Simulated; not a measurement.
# CdSe: band gap under pressure

CdSe, cubic, space group F4̄3m (No. 216), a = 6.008 Å. The cell was relaxed at a row of set volumes; bands by the unnamed code with LDA.

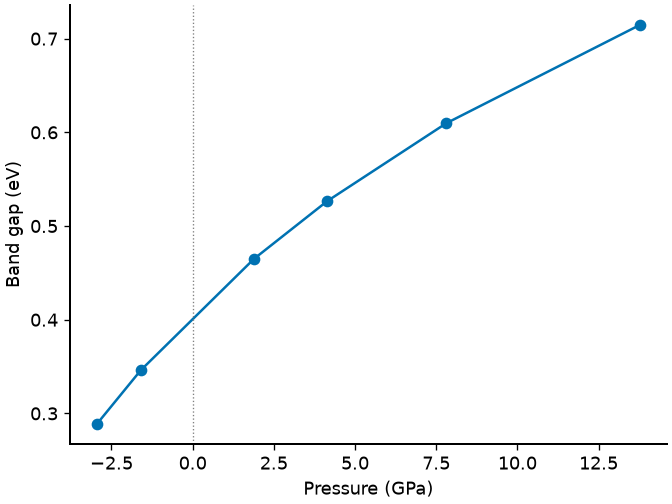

Near zero pressure the gap widens by about 34 meV/GPa. At 13.8 GPa it has come to 0.71 eV. The curve flattens towards high pressure. Negative pressure stands for a crystal that is stretched. The gap itself is probably too small, as LDA gaps mostly are. Spin–orbit coupling is left out. CdSe usually takes another structure.

Values given without a source come from calculations.

Wall times in the study that this comes from, which may hold more runs than are used here (unnamed code, LDA, CdSe, 2 atoms, cutoff 420 eV), all on 4 threads of Arm Neoverse V2, shared host:

| run | k-mesh | dense mesh | runs | wall time |
| --- | --- | --- | --- | --- |
| SCF | 6×6×6 | – | 1 | 0.53 s |
| cell relaxation | 10×10×10 | – | 2 | 2.5 to 6.2 s each |
| SCF | 10×10×10 | – | 6 | 0.98 to 1.1 s each |
| SCF, dense-mesh levels and bands, from a saved state | 10×10×10 | 14×14×14 | 6 | 3 to 3.4 s each |
| SCF and states at listed k-points, from a saved state | 10×10×10 | – | 6 | 2.5 to 3 s each |
